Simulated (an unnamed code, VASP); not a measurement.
**Cross-check of Ac (Actinium) between VASP and the unnamed code**

One calculation is typed for both programs; each brings its own data sets and cutoff. How far apart do they land?

Program: the unnamed code. Level of theory: plane waves, with VASP 6.6.1 beside it; single point at PBE. Results are calculated unless marked as measured.

## Step 1: The structure

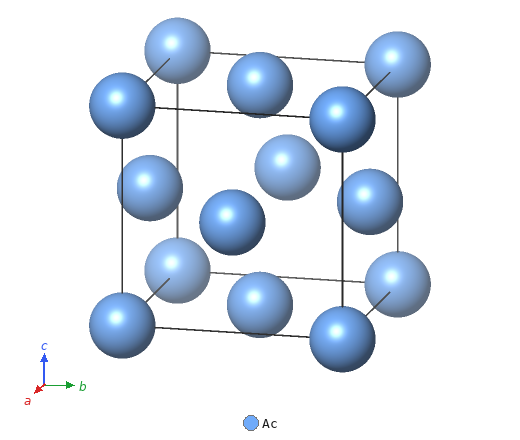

The starting structure, seen slightly off an axis (actinium blue). This picture shows the conventional cell, with its axes. Some periodic images of atoms are drawn too.

As a file:

```
Ac
1.0
     0.00000    2.65550    2.65550
     2.65550    0.00000    2.65550
     2.65550    2.65550    0.00000
Ac
1
Direct
  0.00000 0.00000 0.00000
```

## Step 2: VASP: single point, PBE

A single point gives forces, pressure and levels at one fixed geometry, so differences don't come from the geometry; what else differs is listed under the comparison.

Lines of VASP's logs that name or quote its potential files are left out.

The input asks for a relaxation, which ended at its first step since no free force or stress exceeded the threshold; so it serves as a single point.

File INCAR:

```
SYSTEM = Ac
PREC = Accurate
ENCUT = 520
EDIFF = 1E-07
NELM = 100
ISMEAR = 1
SIGMA = 0.15
LREAL = .FALSE.
ALGO = Normal
GGA = PE
NBANDS = 11
LASPH = .TRUE.
LORBIT = 11
LWAVE = .FALSE.
LCHARG = .FALSE.
KPAR = 4
IBRION = 2
NSW = 50
ISIF = 4
EDIFFG = -0.005
```

File POSCAR:

```
Ac
1.0
    0.0000000000      2.6555000000      2.6555000000
    2.6555000000      0.0000000000      2.6555000000
    2.6555000000      2.6555000000      0.0000000000
Ac
1
Direct
    0.0000000000      0.0000000000      0.0000000000
```

File KPOINTS:

```
Automatic mesh
0
Gamma
16 16 16
0 0 0
```

Potentials, in the order of the species: Ac (PBE family, release 64).

Launch:

```console
$ mpirun -np 4 vasp_std
```

Numbers of over 12 decimals in the logs are rounded to 6 here.

Log:

```text
[banner, memory and clock lines left out]
running    4 mpi-ranks, on    1 nodes
 distrk:  each k-point on    1 cores,    4 groups
 distr:  one band on    1 cores,    1 groups

 POSCAR found type information on POSCAR Ac
 POSCAR found :  1 types and       1 ions
 LDA part: xc-table for (Slater+PW92), standard interpolation
 POSCAR, INCAR and KPOINTS ok, starting setup
 FFT: planning ... GRIDC
 FFT: planning ... GRID_SOFT
 FFT: planning ... GRID
 WAVECAR not read
 entering main loop
       N       E                     dE             d eps       ncg     rms          rms(c)
DAV:   1     0.887833542121E+02    0.88783E+02   -0.43865E+03  3190   0.865E+02
DAV:   2     0.239520521810E+01   -0.86388E+02   -0.84373E+02  3734   0.215E+02
DAV:   3    -0.374244036438E+01   -0.61376E+01   -0.59654E+01  5272   0.626E+01
DAV:   4    -0.396446312659E+01   -0.22202E+00   -0.22118E+00  5156   0.110E+01
DAV:   5    -0.397215014096E+01   -0.76870E-02   -0.76845E-02  4836   0.158E+00    0.837E+00
DAV:   6    -0.393089700803E+01    0.41253E-01   -0.41317E-02  5080   0.122E+00    0.502E+00
DAV:   7    -0.391050981025E+01    0.20387E-01   -0.55943E-02  5017   0.135E+00    0.301E-01
DAV:   8    -0.391043457537E+01    0.75235E-04   -0.36194E-03  4282   0.476E-01    0.226E-02
DAV:   9    -0.391045147803E+01   -0.16903E-04   -0.15245E-04  5336   0.102E-01    0.914E-03
DAV:  10    -0.391044641345E+01    0.50646E-05   -0.21026E-05  5051   0.306E-02    0.517E-03
DAV:  11    -0.391044725118E+01   -0.83773E-06   -0.21148E-06  4219   0.112E-02    0.998E-04
DAV:  12    -0.391044699714E+01    0.25404E-06   -0.68457E-08  3164   0.269E-03    0.414E-04
DAV:  13    -0.391044693989E+01    0.57247E-07   -0.12479E-08  2300   0.142E-03
   1 F= -.39104469E+01 E0= -.39105627E+01  d E =-.391045E+01
 curvature:   0.00 expect dE= 0.000E+00 dE for cont linesearch  0.000E+00
 trial: gam= 0.00000 g(F)=  0.916E-66 g(S)=  0.138E-32 ort = 0.000E+00 (trialstep = 0.100E+01)
 search vector abs. value=  0.100E-09
 reached required accuracy - stopping structural energy minimisation
```

Parts of OUTCAR (step 2):

```text
ion  position               nearest neighbor table
   1  0.000  0.000  0.000-

  LATTYP: Found a face centered cubic cell.
 ALAT       =     5.3110000000

 Subroutine GETGRP returns: Found 48 space group operations
 (whereof 48 operations were pure point group operations)

The static configuration has the point symmetry O_h .

 Found    145 irreducible k-points:

   k-points           NKPTS =    145   k-points in BZ     NKDIM =    145   number of bands    NBANDS=     11

   dimension x,y,z NGX =    28 NGY =   28 NGZ =   28
   dimension x,y,z NGXF=    56 NGYF=   56 NGZF=   56

   ENCUT  =  520.0 eV  38.22 Ry    6.18 a.u.   6.98  6.98  6.98*2*pi/ulx,y,z

   NELECT =      11.0000    total number of electrons

 k-points in reciprocal lattice and weights: Automatic mesh
   0.00000000  0.00000000  0.00000000       0.000
   0.06250000  0.00000000  0.00000000       0.002
   0.12500000  0.00000000  0.00000000       0.002
   0.18750000  0.00000000  0.00000000       0.002
   0.25000000  0.00000000  0.00000000       0.002
   0.31250000  0.00000000  0.00000000       0.002
   0.37500000  0.00000000  0.00000000       0.002
   0.43750000  0.00000000  0.00000000       0.002
   0.50000000  0.00000000  0.00000000       0.001
[...]
-0.31250000  0.50000000  0.18750000       0.003
  -0.25000000  0.50000000  0.25000000       0.001

 average (electrostatic) potential at core
       1 -69.8351

 E-fermi :   7.6698

 k-point     1 :       0.0000    0.0000    0.0000
  band No.  band energies     occupation
      1     -27.6659      2.00000
      2      -6.4301      2.00000
      3      -6.4301      2.00000
      4      -6.4301      2.00000
      5       3.3888      2.00000
      6       9.3668     -0.00000
      7       9.3668     -0.00000
      8       9.3668     -0.00000
      9      10.1104     -0.00000
     10      11.8323      0.00000
    ...

 k-point     2 :       0.0625    0.0000    0.0000
  band No.  band energies     occupation
      1     -27.6586      2.00000
      2      -6.5358      2.00000
      3      -6.4412      2.00000
      4      -6.4412      2.00000
      5       3.5532      2.00000
      6       8.9897     -0.00000
      7       9.4125     -0.00000
      8       9.4125     -0.00000
      9      10.5505     -0.00000
     10      11.6111      0.00000
    ...

 k-point     3 :       0.1250    0.0000    0.0000
  band No.  band energies     occupation
      1     -27.6376      2.00000
      2      -6.8215      2.00000
      3      -6.4727      2.00000
      4      -6.4727      2.00000
      5       3.9955      2.00000
      6       8.5198     -0.00000
      7       9.5230     -0.00000
      8       9.5230     -0.00000
      9      11.0864      0.00000
     10      11.2791      0.00000
    ...

  Total        1.4692785      1.4692785      1.4692785      0.0000000      0.0000000     -0.0000000
  in kB       62.8558646     62.8558646     62.8558646      0.0000000      0.0000000     -0.0000000
  external PRESSURE =      62.8558646 kB  Pullay stress =       0.0000000 kB

  energy-cutoff  :      520.00
  volume of cell :       37.45
      direct lattice vectors                 reciprocal lattice vectors
     0.000000000  2.655500000  2.655500000    -0.188288458  0.188288458  0.188288458
     2.655500000  0.000000000  2.655500000     0.188288458 -0.188288458  0.188288458
     2.655500000  2.655500000  0.000000000     0.188288458  0.188288458 -0.188288458

 POSITION                                       TOTAL-FORCE (eV/Angst)
 -----------------------------------------------------------------------------------
      0.00000      0.00000      0.00000        -0.000000     -0.000000      0.000000
 -----------------------------------------------------------------------------------
    total drift:                                0.000000      0.000000     -0.000000

  FREE ENERGIE OF THE ION-ELECTRON SYSTEM (eV)
  ---------------------------------------------------
  free  energy   TOTEN  =        -3.9104469399 eV

  energy  without entropy=       -3.9107941464  energy(sigma->0) =       -3.91056268

 reached required accuracy - stopping structural energy minimisation

 total charge
# of ion       s       p       d       f       tot
--------------------------------------------------
    1        2.138   5.422   0.809   0.061   8.431

[... 3 further parts left out ...]
```

## Step 3: unnamed code: single point, PBE

The unnamed code runs on its default PAW (the set named soft_2) files.

The same cell, functional, mesh and smearing now go to the unnamed code, which takes its cutoff from its data sets.

File input.yaml:

```yaml
crystal:
  lattice:
    - [0.0, 2.6555, 2.6555]
    - [2.6555, 0.0, 2.6555]
    - [2.6555, 2.6555, 0.0]
  atoms:
    - { symbol: Ac, position: [0.0, 0.0, 0.0] }
hamiltonian:
  xc: pbe
  pseudopotentials: { kind: paw }
kpoints:
  mp_grid: { grid: [16, 16, 16] }
scf:
  occupations: { method: methfessel_paxton, width: 0.15 }
  n_extra_bands: 4
output:
  forces: true
  stress: true
  eigenvalues: true
```

Launch:

```console
$ dft run input.yaml --threads 2 --pin off --max-ram 4608MiB --backend cpu --events-out ev --progress --plain --runs-dir out
```

Log:

```text
scf.n_extra_bands = 4 over 11 filled bands (N_el = 21.0): the run solves 15 bands
Engine: dft, aarch64-unknown-linux-gnu
Pseudopotentials: kind: paw
Pseudopotential: Ac, paw, valence charge 21, recommended cutoff 590 eV (normal), Ac.paw
Functional definition: PBE
  parameter kappa = 0.804
  parameter beta = 0.066725
  exchange = pbe_x(kappa = kappa, mu = beta*pi^2/3)
  correlation = pbe_c(beta = beta)
Crystal: 1 atoms, lattice volume = 37.451 Å³
Basis set: ecut = 590 eV, 1243 PW (Γ), exchange–correlation on 72×72×72 points (8 copies of the dense FFT grid, shifted against one another)
Bands: 15, of which v1, the nominal top of the filled ones, is band 11 counted from 1 (10 counted from 0)
Symmetry: 48 space group operations
Space group: Fm-3m (ITA 225), of the structure as read, at distance tolerance 3.3e-5 Å
k-points: 145 of 4096
Non-local potential: Ac, projectors of the file, l = 0: 3, l = 1: 3, l = 2: 3, l = 3: 3
PAW form: soft (Blöchl's): semilocal exchange-correlation on the pseudo side does not see the compensation charge
PAW one-centre angular grid: Ac, 590 points (default); XC on 64 Gauss nodes
Initial density: superposition of atomic densities (chi_scale 0.1, normalization cell)
Initial wavefunctions: pseudopotential atomic-orbital guess
Functional: x = pbe(κ = 0.804, μ = 0.219515), c = pbe(β = 0.066725)
SCF iter   1: F=—  HF=-16034.481108 eV  |F-HF|=—  |Δ(HF+E_count)|=         —  Δρ=1.22e-2  dr2=8.05e-2  ethr=3.10e-3  ⟨swp⟩=7.8  Hψ=14323  notcnv=0
preconditioner: auto → Kerker (q_TF=auto, 2.478 Å⁻¹)  [metal: Δε(μ)=0.061 eV  Ē_g=13.127 eV  σ=0.150 eV  W_gap=0.33  n_scr=14 (ndim 8)  ℏωp=18.2 eV  f_vac=0.000  D(μ)=1.68/eV (n_scr^D=14)]
SCF iter   2: F=—  HF=-16034.459954 eV  |F-HF|=—  |Δ(HF+E_count)|=   2.12e-2  S|Δr|=    0.00e0  Δρ=7.60e-3  dr2=3.28e-2  ethr=3.83e-4  ⟨swp⟩=2.0  Hψ=3813  notcnv=0  defer=17
SCF iter   3: F=—  HF=-16034.446021 eV  |F-HF|=—  |Δ(HF+E_count)|=   1.39e-2  S|Δr|=    0.00e0  Δρ=1.35e-3  dr2=4.94e-4  ethr=1.56e-4  ⟨swp⟩=2.0  Hψ=3540  notcnv=0  defer=17
SCF iter   4: F=—  HF=-16034.446013 eV  |F-HF|=—  |Δ(HF+E_count)|=   8.59e-6  S|Δr|=    0.00e0  Δρ=3.41e-4  dr2=2.22e-5  ethr=2.35e-6  ⟨swp⟩=2.4  Hψ=3381  notcnv=0  defer=17
SCF iter   5: F=—  HF=-16034.446019 eV  |F-HF|=—  |Δ(HF+E_count)|=   6.60e-6  S|Δr|=    0.00e0  Δρ=7.05e-5  dr2=9.70e-7  ethr=1.06e-7  ⟨swp⟩=3.0  Hψ=4022  notcnv=0  defer=17
SCF iter   6: F=-16034.446019 eV  HF=-16034.446019 eV  |F-HF|=1.21e-8  |Δ(HF+E_count)|=   2.68e-7  S|Δr|=    0.00e0  Δρ=1.24e-5  dr2=2.02e-8  ethr=4.76e-10  ⟨swp⟩=9.2  Hψ=14059  notcnv=0
SCF 1 converged in 6 iterations: F = -16034.446019 eV  dr2 = 2.02e-8
  greatest PAW one-centre occupation: 0.994 electrons in one spin orbital (limit 2), on the Ac atom at site 0 (counted from 0), in its partial waves of l = 2
SCF converged after 6 iterations
Stability not checked: this state was not tested for a lower state beside it, because cold or Methfessel-Paxton smearing, or corrected tetrahedra, fill the levels in a way that the test cannot read (fill_not_monotonic; see scf.lower_state_search)
Free energy (F): -16034.446019 eV
Harris-Foulkes:  -16034.446019 eV  (|F-HF|=1.21e-8)
Internal energy: -16034.446216 eV  (E = F + TS)
E sigma→0 (E₀):  -16034.446068 eV
Entropy (-TS):   0.000197 eV (0.197 meV/atom)
Fermi energy:    15.492152 eV
--- Per-component energies (eV) ---
  E_band       = -582.251852
  E_kinetic    = 398.649976
  E_local      = -3155.662994  (includes V_loc(G=0)·N_el)
  E_nonlocal   = 631.353594
  E_hartree    = 1102.138502
  E_xc         = -618.622436
  E_vxc        = -223.571362  (∫ρ·V_xc dr)
  E_paw        = -11651.295251  (= ΣΔE_a)
  E_vpaw       = -437.295497  (= ΣTr[D̂ρ^β])
  E_aug_tail   = 0.000799  (compensation charges beyond the density's cutoff)
  E_ewald      = -2741.008407
  E_smearing   = 0.000197  (= −TS)
  E_closure    = 0.000000  (closes the sum)
  Σ components = -16034.446019   (vs F -16034.446019, Δ=0.00e0)
--- Forces (eV/Å), atoms counted from 1 ---
  atom   1  Ac    -0.00000000    -0.00000000     0.00000000
  max |Σ_I F_I| component: 8.55e-31 eV/Å
--- Stress (GPa, compression-positive) ---
        6.267171       0.000000       0.000000
        0.000000       6.267171       0.000000
        0.000000      -0.000000       6.267171
  P = ⅓ Tr σ = 6.2672 GPa (62.672 kbar)
--- Band table (eV; the first three rows and the last of 145) ---
  k-point 0: bands = [... 7 lower, 1.4151, 1.4151, 11.2096, 17.1834, 17.1834, 17.1834, 17.8874, 19.5977]
  k-point 1: bands = [... 7 lower, 1.4040, 1.4040, 11.3748, 16.8001, 17.2290, 17.2290, 18.3336, 19.3916]
  k-point 2: bands = [... 7 lower, 1.3723, 1.3723, 11.8191, 16.3315, 17.3391, 17.3391, 18.8665, 19.0705]
  k-point 144: bands = [... 7 lower, -0.0399, 0.5595, 14.5793, 16.1814, 16.1814, 17.1922, 20.1364, 20.1364]
```

Wall time 6.8 s (2 threads of Arm Neoverse N1, shared host); peak memory 0.43 GiB.

The run ends at a pressure of 6.27 GPa.

## Step 4: Differences

Known differences besides the PAW data sets themselves: the data sets hold 21 valence electrons in the unnamed code (default PAW (the set named soft_2) files) and 11 in VASP; the cutoff is 590 eV in the unnamed code and 520 eV in VASP. Total energies have different zeros and are not compared.

The two programs side by side:

| quantity | unnamed code | VASP | difference |
| --- | --- | --- | --- |
| pressure (GPa) | 6.27 | 6.29 | -0.02 |

The unnamed code's pressure holds a Pulay correction of 0.01 GPa; VASP's holds none.

## Step 5: What moves the difference

An all-electron run, which needs no data sets, serves as referee.

| run | difference in pressure (GPa) |
| --- | --- |
| as above | -0.018 |
| unnamed code's all-electron LAPW method | -0.035 |

The further unnamed-code run took 13 s on 2 threads of Arm Neoverse N1, shared host.

## Step 6: What came out

```
difference in pressure (single point, PBE) : -0.018 GPa
```

**Reading.** The difference in pressure is -0.018 GPa (single point, PBE), within the 1 GPa picked in this series as the mark of a large difference. For single point, PBE: no further run halves the difference in pressure; only the unnamed code's side was varied. The all-electron run, which needs no data set, lies 0.035 GPa from VASP and 0.016 GPa from the unnamed code's PAW result, so it sides with the unnamed code. How closely two codes agree says nothing of how well the functional describes the real material.

[Lines on the potential files, build, host, timing and source positions are cut from VASP's logs without a mark.]

[Logs are printed without paths, hosts, clocks, repeated set-up lines and the standing remarks that a program may print on its own settings, such as how far it seeks lower states.]

[Hosts, paths, dates, database ids (printed as entryN), source tags and the programs' standing remarks are cut or masked in the printed files.]
